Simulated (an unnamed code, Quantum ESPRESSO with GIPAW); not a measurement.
# How the field shapes the ³⁹K line of K₃YV₂O₈

K₃YV₂O₈ in the trigonal space group P3̄m1. The magnetic shielding tensors come from a GIPAW calculation (PBEsol, Quantum ESPRESSO), after the atoms had been relaxed in the given cell. The field gradients at the nuclei come from a PBEsol calculation by the unnamed code on the same atoms. ³⁹K has spin 3/2. Drawn is its central transition under fast spinning, to second order in the quadrupolar coupling, with 7.5 ppm of broadening; dotted lines mark the isotropic shifts.

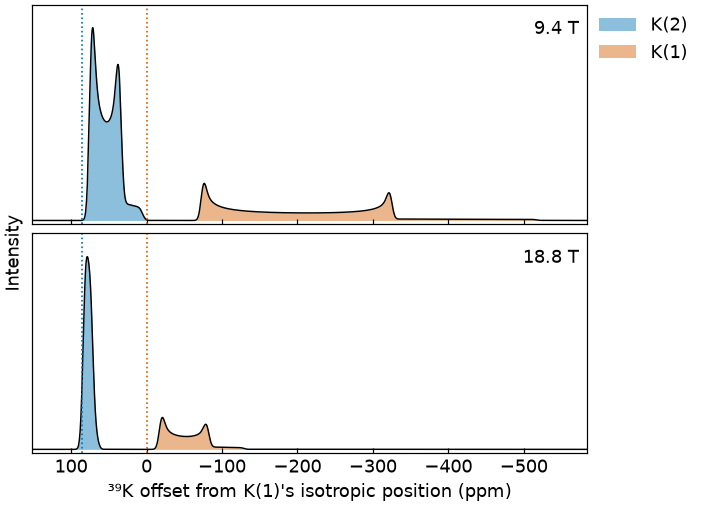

| site | neighbours | atoms in the computed cell | offset (ppm) | C_Q (MHz) | η |
| --- | --- | --- | --- | --- | --- |
| K(2) | ten O at 2.56 to 3.24 Å | 2 | 85.4 | 0.67 | 0.00 |
| K(1) | 12 O at 3.03 to 3.41 Å | 1 | 0.0 | 1.70 | 0.00 |

Each site gives one such line: its steps and horns come from crystallites in all orientations, not from several sites. The second-order effect pulls the line to the right of its isotropic position, the centre of gravity of K(1) by 207.1 ppm at 9.4 T and by 51.8 ppm at 18.8 T. In ppm it falls with the square of the field, so the width shrinks by the same factor, 4.0. K(1) has the larger coupling and therefore the broader line of the two.

Wall times in the study that this comes from, which may hold more runs than are used here (PBEsol, K3YV2O8, 14 atoms, k-mesh 4×4×3), on shared hosts:

| program | run | cutoff | hardware | wall time |
| --- | --- | --- | --- | --- |
| unnamed code | SCF and fields at the nuclei | 420 eV | 4 threads of Arm Neoverse V1 | 4.3 s |

Each time is that of one step. Some steps read the files of earlier runs, which need not all be listed here.

[This study's Quantum ESPRESSO runs used a patched development version (8.0dev).]
